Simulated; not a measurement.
# Collinear magnetic orders of Cu3Au (Auricupride)

A self-consistent run ends on one state, which hangs on the start. Several orders of Cu3Au (Auricupride) are therefore started and their energies compared.

Program: an electronic-structure code. Level of theory: PBEsol; plane-wave spin-polarised DFT, collinear, default PAW files, self-consistent single point. Results are calculated unless marked as measured.

## 1. The structure

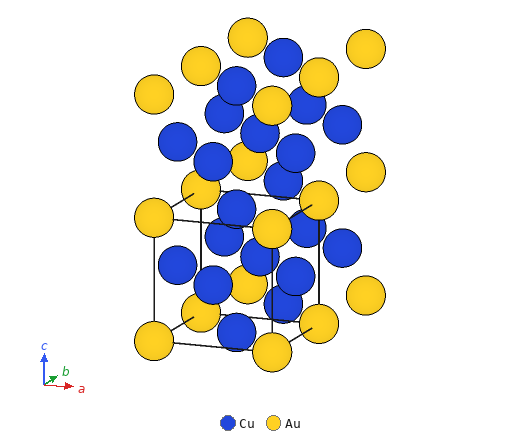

The cell as given, slightly off an axis (copper blue, gold yellow). 1×2×2 cells are drawn. Some periodic images of atoms are drawn too.

Coordinates:

```cif
data_structure
_symmetry_space_group_name_H-M 'P 1'
_symmetry_Int_Tables_number 1
_cell_length_a 3.7400
_cell_length_b 3.7400
_cell_length_c 3.7400
_cell_angle_alpha 90.000
_cell_angle_beta 90.000
_cell_angle_gamma 90.000
_cell_volume 52.31
loop_
_atom_site_label
_atom_site_type_symbol
_atom_site_fract_x
_atom_site_fract_y
_atom_site_fract_z
_atom_site_occupancy
Cu1 Cu 0.00000 0.50000 0.50000 1
Cu2 Cu 0.50000 0.00000 0.50000 1
Cu3 Cu 0.50000 0.50000 0.00000 1
Au4 Au 0.00000 0.00000 0.00000 1
```

## 2. Run 1 (ferro +++)

The density is converged from the given moments; the state reached depends on that start.

All moments start parallel, the simplest order.

Input file input.yaml:

```yaml
crystal:
  lattice:
    - [3.74, 0.0, 0.0]
    - [0.0, 3.74, 0.0]
    - [0.0, 0.0, 3.74]
  atoms:
    - { symbol: Cu, position: [0.0, 0.5, 0.5], spin: 0.5 }
    - { symbol: Cu, position: [0.5, 0.0, 0.5], spin: 0.5 }
    - { symbol: Cu, position: [0.5, 0.5, 0.0], spin: 0.5 }
    - { symbol: Au, position: [0.0, 0.0, 0.0] }
magnetization:
  spin_polarized: true
kpoints:
  mp_grid: { grid: [10, 10, 10] }
hamiltonian:
  xc: pbesol
scf:
  occupations: { method: fermi_dirac, width: 0.1 }
  lower_state_search: "off"
checkpoint:
  write: ground.run
  compress: false
  write_wavefunctions: false
  write_every: 100000
```

Run with:

```sh
dft run input.yaml --threads 4 --pin off --max-ram 8192MiB --backend cpu --events-out ev --progress --plain --runs-dir out
```

Numbers of over 12 decimals in the logs are rounded to 6 here.

Log:

```text
Engine: dft, x86_64-unknown-linux-gnu
Pseudopotentials: kind: paw
Pseudopotential: Cu, paw, valence charge 19, recommended cutoff 420 eV (normal), Cu.paw
Pseudopotential: Au, paw, valence charge 19, recommended cutoff 420 eV (normal), Au.paw
Functional definition: PBEsol
  exchange = pbesol_x
  correlation = pbesol_c
Crystal: 4 atoms, lattice volume = 52.314 Å³
Basis set: ecut = 420 eV, 1021 PW (Γ)
Bands: 47, of which v1, the nominal top of the filled ones, is band 38 counted from 1 (37 counted from 0)
Symmetry: 48 space group operations
Space group: Pm-3m (ITA 221), of the structure as read, at distance tolerance 3.7e-5 Å
Magnetic group: BNS 221.92 (UNI 1594), of the structure as read, at distance tolerance 3.7e-5 Å
k-points: 56 of 1000
Non-local potential: Cu, projectors of the file, l = 0: 3, l = 1: 2, l = 2: 3, l = 3: 1
Non-local potential: Au, projectors of the file, l = 0: 3, l = 1: 2, l = 2: 2, l = 3: 1
PAW form: soft (Blöchl's): semilocal exchange-correlation on the pseudo side does not see the compensation charge
PAW frozen core: Cu, regenerated for the run's functional, and the local potential with it (the file was generated under x = pbe(κ = 0.804, μ = 0.219515), c = pbe(β = 0.066725))
PAW frozen core: Au, regenerated for the run's functional, and the local potential with it (the file was generated under x = pbe(κ = 0.804, μ = 0.219515), c = pbe(β = 0.066725))
PAW one-centre angular grid: Cu, 590 points (default); XC on 64 Gauss nodes
PAW one-centre angular grid: Au, 590 points (default); XC on 64 Gauss nodes
Initial density: superposition of atomic densities (chi_scale 0.1, normalization cell, long waves kept (reshape's long-wave potential 0.00 eV rms))
Starting moments: Σ|m| = 1.5 μB on 3 of 4 sites
Initial wavefunctions: pseudopotential atomic-orbital guess
Functional: x = pbesol(κ = 0.804, μ = 0.123457), c = pbesol(β = 0.046)
SCF iter   1: F=—  HF=-32777.600818 eV  |F-HF|=—  |Δ(HF+E_count)|=         —  Δρ=1.04e-1 (↑1.04e-1 ↓8.95e-2)  dr2=2.20e1  dr2_m=1.30e0  M=0.078 μB ∫|m|=0.208 μB  β_m=0.30  ethr=3.10e-3  ⟨swp⟩=5.2  Hψ=16695  notcnv=0  defer=94
preconditioner: auto → Kerker (q_TF=auto, 2.904 Å⁻¹)  [metal: Δε(μ)=0.012 eV  Ē_g=10.909 eV  σ=0.100 eV  W_gap=0.03  n_scr=18 (ndim 8)  ℏωp=34.1 eV  f_vac=0.000  D(μ)=0.94/eV (n_scr^D=6)]
spin=Collinear: Kerker preconditioning applied to the charge; magnetization (m = ρ↑ − ρ↓) channel mixes plain (no charge-response kernel on spin).
SCF iter   2: F=—  HF=-32774.703805 eV  |F-HF|=—  |Δ(HF+E_count)|=    2.90e0  Δρ=6.69e-2 (↑6.69e-2 ↓4.61e-2)  dr2=5.86e0  dr2_m=6.78e-1  M=0.067 μB ∫|m|=0.177 μB  β_m=0.30  ethr=3.10e-3  ⟨swp⟩=2.1  Hψ=9722  notcnv=0  defer=259
SCF iter   3: F=—  HF=-32773.622447 eV  |F-HF|=—  |Δ(HF+E_count)|=    1.08e0  Δρ=3.53e-2 (↑3.53e-2 ↓2.49e-2)  dr2=4.09e-1  dr2_m=3.56e-1  M=0.068 μB ∫|m|=0.142 μB  β_m=0.30  ethr=3.10e-3  ⟨swp⟩=2.3  Hψ=8880  notcnv=0  defer=264
SCF iter   4: F=—  HF=-32773.601280 eV  |F-HF|=—  |Δ(HF+E_count)|=   2.12e-2  Δρ=2.77e-2 (↑2.77e-2 ↓1.66e-2)  dr2=1.88e-1  dr2_m=1.93e-1  M=0.056 μB ∫|m|=0.115 μB  β_m=0.30  ethr=5.38e-4  ⟨swp⟩=2.0  Hψ=10389  notcnv=0  defer=266
SCF iter   5: F=—  HF=-32773.563033 eV  |F-HF|=—  |Δ(HF+E_count)|=   3.82e-2  Δρ=1.97e-2 (↑1.25e-2 ↓1.97e-2)  dr2=7.36e-2  dr2_m=1.09e-1  M=0.041 μB ∫|m|=0.087 μB  β_m=0.30  ethr=2.47e-4  ⟨swp⟩=2.0  Hψ=10099  notcnv=0  defer=265
SCF iter   6: F=—  HF=-32773.580975 eV  |F-HF|=—  |Δ(HF+E_count)|=   1.79e-2  Δρ=1.38e-2 (↑9.37e-3 ↓1.38e-2)  dr2=1.00e-2  dr2_m=6.21e-2  M=0.028 μB ∫|m|=0.067 μB  β_m=0.30  ethr=9.68e-5  ⟨swp⟩=2.0  Hψ=8770  notcnv=0  defer=265
SCF iter   7: F=—  HF=-32773.595448 eV  |F-HF|=—  |Δ(HF+E_count)|=   1.45e-2  Δρ=1.05e-2 (↑6.94e-3 ↓1.05e-2)  dr2=1.59e-2  dr2_m=3.54e-2  M=0.020 μB ∫|m|=0.051 μB  β_m=0.30  ethr=1.32e-5  ⟨swp⟩=2.0  Hψ=10399  notcnv=0  defer=265
Mixer restart at iter 7: flushing history
spin-set hold released at iteration 7 (site moments contracting): the magnetisation degrees of freedom join the quasi-Newton model from the next iteration; the mixer history was flushed
SCF iter   8: F=—  HF=-32773.594968 eV  |F-HF|=—  |Δ(HF+E_count)|=   4.79e-4  Δρ=6.88e-3 (↑6.14e-3 ↓6.88e-3)  dr2=4.46e-3  dr2_m=1.99e-2  M=0.015 μB ∫|m|=0.040 μB  β_m=0.65  ethr=1.32e-5  ⟨swp⟩=1.1  Hψ=5357  notcnv=0  defer=265
SCF iter   9: F=—  HF=-32773.600198 eV  |F-HF|=—  |Δ(HF+E_count)|=   5.23e-3  Δρ=3.89e-3 (↑2.10e-3 ↓3.89e-3)  dr2=1.10e-2  dr2_m=3.95e-4  M=0.001 μB ∫|m|=0.008 μB  β_m=0.51  ethr=5.86e-6  ⟨swp⟩=2.0  Hψ=9793  notcnv=0  defer=265
SCF iter  10: F=—  HF=-32773.596593 eV  |F-HF|=—  |Δ(HF+E_count)|=   3.61e-3  Δρ=1.16e-3 (↑1.16e-3 ↓7.33e-4)  dr2=1.15e-3  dr2_m=2.42e-5  M=-0.000 μB ∫|m|=0.004 μB  β_m=0.65  ethr=5.86e-6  ⟨swp⟩=2.0  Hψ=9466  notcnv=0  defer=265
SCF iter  11: F=—  HF=-32773.596446 eV  |F-HF|=—  |Δ(HF+E_count)|=   1.46e-4  Δρ=2.31e-4 (↑2.31e-4 ↓1.66e-4)  dr2=7.08e-5  dr2_m=7.64e-7  M=-0.000 μB ∫|m|=0.001 μB  β_m=0.72  ethr=1.52e-6  ⟨swp⟩=1.7  Hψ=5921  notcnv=0  defer=265
SCF iter  12: F=—  HF=-32773.596425 eV  |F-HF|=—  |Δ(HF+E_count)|=   2.11e-5  Δρ=8.01e-5 (↑7.35e-5 ↓8.01e-5)  dr2=1.19e-5  dr2_m=3.55e-8  M=-0.000 μB ∫|m|=0.000 μB  β_m=0.86  ethr=9.32e-8  ⟨swp⟩=2.0  Hψ=6507  notcnv=0  defer=265
SCF iter  13: F=—  HF=-32773.596426 eV  |F-HF|=—  |Δ(HF+E_count)|=   9.80e-7  Δρ=2.12e-5 (↑1.94e-5 ↓2.12e-5)  dr2=1.80e-6  dr2_m=1.17e-8  M=-0.000 μB ∫|m|=0.000 μB  β_m=0.93  ethr=1.56e-8  ⟨swp⟩=2.3  Hψ=7254  notcnv=0  defer=265
SCF iter  14: F=—  HF=-32773.596426 eV  |F-HF|=—  |Δ(HF+E_count)|=   6.70e-7  Δρ=5.89e-6 (↑4.73e-6 ↓5.89e-6)  dr2=1.14e-7  dr2_m=7.51e-10  M=-0.000 μB ∫|m|=0.000 μB  β_m=0.97  ethr=2.37e-9  ⟨swp⟩=2.1  Hψ=7005  notcnv=0  defer=265
iter 15 did not close the SCF: its close was put off for a magnetic moment that had not settled (scf_convergence_deferred on its scf_iter line)
SCF iter  15: F=-32773.596426 eV  HF=-32773.596426 eV  |F-HF|=1.97e-9  |Δ(HF+E_count)|=   4.88e-8  Δρ=1.27e-6 (↑1.27e-6 ↓1.23e-6)  dr2=3.03e-9  dr2_m=1.41e-10  M=0.000 μB ∫|m|=0.000 μB  β_m=0.98  ethr=1.32e-10  ⟨swp⟩=2.1  Hψ=10068  notcnv=0
SCF iter  16: F=-32773.596426 eV  HF=-32773.596426 eV  |F-HF|=1.02e-10  |Δ(HF+E_count)|=  5.24e-10  Δρ=3.91e-7 (↑3.91e-7 ↓3.87e-7)  dr2=1.56e-10  dr2_m=3.15e-11  M=0.000 μB ∫|m|=0.000 μB  ethr=3.99e-12  ⟨swp⟩=1.0  Hψ=14710  notcnv=0
WARN: the starting moments were not kept: the SCF closed with an absolute magnetisation of 5.7e-6 μB, where they sum to 1.5 μB in size (3 sites). That is at most 0.1 of that sum. Measured as dr2_m measures the in/out step, that magnetisation stands 7.8e-12 eV from none, at or under the dr2_threshold of 1.0e-7 eV: it is no larger than a step whose dr2_m would equal this threshold. The system may hold no moment; this S [...]
SCF 1 converged in 16 iterations: F = -32773.596426 eV  dr2 = 1.56e-10
  greatest PAW one-centre occupation: 1.001 electrons in one spin orbital (limit 2), on the Au atom at site 3 (counted from 0), in its partial waves of l = 0
SCF converged after 16 iterations
Magnetization: 0.0000 μB (38.0000 up, 38.0000 down)
Absolute magnetization: 0.0000 μB (∫|ρ↑−ρ↓|, with the PAW one-centre terms)
Spin contamination: 0.0000 ħ² per cell (⟨S²⟩ above its minimum at these occupations)
Per-site moments (μB) at R_I (Å): [(-2.5685075269888593e-7, 1.090889), (-2.568507525605324e-7, 1.090889), (-2.5685075286182077e-7, 1.090889), (-1.7191719930631107e-7, 1.090889)]
Free energy (F): -32773.596426 eV
Harris-Foulkes:  -32773.596426 eV  (|F-HF|=1.02e-10)
Internal energy: -32773.558377 eV  (E = F + TS)
E sigma→0 (E₀):  -32773.577401 eV
Entropy (-TS):   -0.038048 eV (-9.512 meV/atom)
Fermi energy:    18.019267 eV
--- Per-component energies (eV) ---
  E_band       = -1262.979989
  E_kinetic    = 1504.685613
  E_local      = -14014.225537  (includes V_loc(G=0)·N_el)
  E_nonlocal   = 1258.068542
  E_hartree    = 6165.900432
  E_xc         = -493.510921
  E_vxc        = -620.597713  (∫ρ·V_xc dr)
  E_paw        = -14450.294105  (= ΣΔE_a)
  E_vpaw       = -1722.713971  (= ΣTr[D̂ρ^β])
  E_aug_tail   = 0.001933  (compensation charges beyond the density's cutoff)
  E_ewald      = -12745.112420
  E_core_change = 0.928086  (= ΣΔE_core)
  E_smearing   = -0.038048  (= −TS)
  E_closure    = 0.000000  (closes the sum)
  Σ components = -32773.596426   (vs F -32773.596426, Δ=0.00e0)
```

Elapsed: 1.8 s, on 4 threads of AMD EPYC 9R45, shared host; peak memory 0.53 GiB; 6.4 s of CPU time.

The column dr2 measures how far the density is from self-consistency, as an energy; F and HF (Harris–Foulkes) agree once it is small.

The site moment vanishes on all atoms.

The run ends non-magnetic by the rule used here (no moment over 0.15 μB; the largest is 0.000).

## 3. Run 2 (ferri ++−)

Now an order with opposed moments, at the same cutoff and smearing.

input.yaml: that of step 2 with these lines changed.

```diff
@@ -8,3 +8,3 @@
     - { symbol: Cu, position: [0.5, 0.0, 0.5], spin: 0.5 }
-    - { symbol: Cu, position: [0.5, 0.5, 0.0], spin: 0.5 }
+    - { symbol: Cu, position: [0.5, 0.5, 0.0], spin: -0.5 }
     - { symbol: Au, position: [0.0, 0.0, 0.0] }
```

Log:

```text
[...]
Crystal: 4 atoms, lattice volume = 52.314 Å³
Basis set: ecut = 420 eV, 1021 PW (Γ)
Bands: 47, of which v1, the nominal top of the filled ones, is band 38 counted from 1 (37 counted from 0)
Symmetry: 16 space group operations
[...]
k-points: 126 of 1000
[...]
Starting moments: Σ|m| = 1.5 μB on 3 of 4 sites
[...]
SCF iter   1: F=—  HF=-32777.608372 eV  |F-HF|=—  |Δ(HF+E_count)|=         —  Δρ=9.83e-2 (↑9.83e-2 ↓9.35e-2)  dr2=2.20e1  dr2_m=1.22e0  M=0.026 μB ∫|m|=0.211 μB  β_m=0.30  ethr=3.10e-3  ⟨swp⟩=5.1  Hψ=37469  notcnv=0  defer=207
[...]
SCF iter  17: F=-32773.596426 eV  HF=-32773.596426 eV  |F-HF|=4.15e-10  |Δ(HF+E_count)|=   2.98e-9  Δρ=5.70e-7 (↑5.41e-7 ↓5.70e-7)  dr2=5.24e-10  dr2_m=1.94e-11  M=0.000 μB ∫|m|=0.000 μB  ethr=1.56e-11  ⟨swp⟩=2.0  Hψ=30136  notcnv=0
[...]
SCF 1 converged in 17 iterations: F = -32773.596426 eV  dr2 = 5.24e-10
[...]
SCF converged after 17 iterations
Magnetization: 0.0000 μB (38.0000 up, 38.0000 down)
Absolute magnetization: 0.0000 μB (∫|ρ↑−ρ↓|, with the PAW one-centre terms)
[...]
Per-site moments (μB) at R_I (Å): [(-1.6851909228556855e-7, 1.090889), (-1.6851909278725692e-7, 1.090889), (2.4901550082369303e-7, 1.090889), (-7.247113816643157e-8, 1.090889)]
Free energy (F): -32773.596426 eV
[...]
Internal energy: -32773.558377 eV  (E = F + TS)
E sigma→0 (E₀):  -32773.577401 eV
Entropy (-TS):   -0.038048 eV (-9.512 meV/atom)
Fermi energy:    18.019261 eV
[...]
```

The job ended after 4.2 s (4 threads; peak memory 0.73 GiB).

The site moment vanishes on all atoms.

The run ends non-magnetic by the rule used here (no moment over 0.15 μB; the largest is 0.000).

## 4. Order 3, typed as antiferro q=(0,1/2,1/2) +−+−+−

Wavevectors q are in fractions of the reciprocal vectors of the first cell as typed.

The cell is doubled to 8 atoms to hold this order.

input.yaml, the sections that differ from step 3:

```yaml
crystal:
  lattice:
    - [3.74, 0.0, 0.0]
    - [0.0, 7.48, 0.0]
    - [0.0, 3.74, 3.74]
  atoms:
    - { symbol: Cu, position: [0.0, 0.0, 0.5], spin: 0.5 }
    - { symbol: Cu, position: [0.0, 0.5, 0.5], spin: -0.5 }
    - { symbol: Cu, position: [0.5, 0.75, 0.5], spin: 0.5 }
    - { symbol: Cu, position: [0.5, 0.25, 0.5], spin: -0.5 }
    - { symbol: Cu, position: [0.5, 0.25, 0.0], spin: 0.5 }
    - { symbol: Cu, position: [0.5, 0.75, 0.0], spin: -0.5 }
    - { symbol: Au, position: [0.0, 0.0, 0.0] }
    - { symbol: Au, position: [0.0, 0.5, 0.0] }
kpoints:
  mp_grid: { grid: [10, 5, 10] }
# magnetization, hamiltonian, scf, checkpoint: as in step 3
```

Log:

```text
[...]
Crystal: 8 atoms, lattice volume = 104.627 Å³
Basis set: ecut = 420 eV, 2045 PW (Γ)
Bands: 93, of which v1, the nominal top of the filled ones, is band 76 counted from 1 (75 counted from 0)
Symmetry: 4 space group operations
[...]
k-points: 108 of 500 (time reversal used)
[...]
Starting moments: Σ|m| = 3 μB on 6 of 8 sites
[...]
Free energy (F): -65547.192858 eV
[...]
Internal energy: -65547.116761 eV  (E = F + TS)
E sigma→0 (E₀):  -65547.154809 eV
Entropy (-TS):   -0.076097 eV (-9.512 meV/atom)
Fermi energy:    18.019261 eV
[...]
[key lines of the parts left out:]
SCF converged after 17 iterations
Magnetization: 0.0000 μB (76.0000 up, 76.0000 down)
```

Elapsed: 13 s, on 4 threads; peak memory 1.4 GiB; 52 s of CPU time.

The site moment vanishes on all atoms.

The run ends non-magnetic by the rule used here (no moment over 0.15 μB; the largest is 0.000).

## 5. Order 4, typed as antiferro q=(1/2,1/2,1/2) +−+−+−

A self-consistent run from these starting moments shows which magnetic state they lead to.

This order needs a doubled cell of 8 atoms.

This run holds the same structure in another cell (a 3.740 → 7.480 Å, b 7.480 → 5.289 Å, α 45.0 → 60.0°, β 90.0 → 45.0°, γ 90.0 → 45.0°).

input.yaml, the sections that differ from step 4:

```yaml
crystal:
  lattice:
    - [7.48, 0.0, 0.0]
    - [3.74, 3.74, 0.0]
    - [3.74, 0.0, 3.74]
  atoms:
    - { symbol: Cu, position: [0.5, 0.5, 0.5], spin: 0.5 }
    - { symbol: Cu, position: [0.0, 0.5, 0.5], spin: -0.5 }
    - { symbol: Cu, position: [0.0, 0.0, 0.5], spin: 0.5 }
    - { symbol: Cu, position: [0.5, 0.0, 0.5], spin: -0.5 }
    - { symbol: Cu, position: [0.0, 0.5, 0.0], spin: 0.5 }
    - { symbol: Cu, position: [0.5, 0.5, 0.0], spin: -0.5 }
    - { symbol: Au, position: [0.0, 0.0, 0.0] }
    - { symbol: Au, position: [0.5, 0.0, 0.0] }
kpoints:
  mp_grid: { grid: [5, 10, 10] }
# magnetization, hamiltonian, scf, checkpoint: as in step 4
```

Log:

```text
[...]
Crystal: 8 atoms, lattice volume = 104.627 Å³
Basis set: ecut = 420 eV, 2085 PW (Γ)
Bands: 93, of which v1, the nominal top of the filled ones, is band 76 counted from 1 (75 counted from 0)
Symmetry: 12 space group operations
[...]
k-points: 58 of 500
[...]
Starting moments: Σ|m| = 3 μB on 6 of 8 sites
[...]
Free energy (F): -65547.192864 eV
[...]
Internal energy: -65547.116767 eV  (E = F + TS)
E sigma→0 (E₀):  -65547.154815 eV
Entropy (-TS):   -0.076097 eV (-9.512 meV/atom)
Fermi energy:    18.019263 eV
[...]
[key lines of the parts left out:]
SCF converged after 16 iterations
Magnetization: 0.0000 μB (76.0000 up, 76.0000 down)
```

The job ended after 4.2 s (4 threads; peak memory 1 GiB).

The run ends non-magnetic by the rule used here (no moment over 0.15 μB; the largest is 0.000).

## 6. Summary of results

| Quantity | Value |
| --- | --- |
| lowest state found | non-magnetic |
| starts that kept a moment | 0 of 4 |

None of the 4 starts keeps a moment, so these runs find no magnetism at this level; orders in larger cells may still exist. The runs' energies spread over 0.0015 meV an atom.

Caveats: Only free energies at a smearing of 0.1 eV are compared; with states at the Fermi level the differences shift at zero width. Only 1 distinct collinear end states were compared; further patterns, canted and longer-period orders are not in the ranking. The cell is a database entry; whether it is the phase that this substance takes at low temperature was not checked, so the results belong to this structure alone. The program's own search for lower states was off in the run that this rests on.

[Logs and program files are shortened in this print: banners, set-up blocks, solver, clock and traceback lines can be left out without a mark of their own.]

[Logs are printed without paths, hosts, clocks, repeated set-up lines and the standing remarks that a program may print on its own settings, such as how far it seeks lower states.]

[Hosts, paths, dates, database ids (printed as entryN), source tags and the programs' standing remarks are cut or masked in the printed files.]

[Where a cell is said to come from a database of computed structures, the database is the Materials Project.]
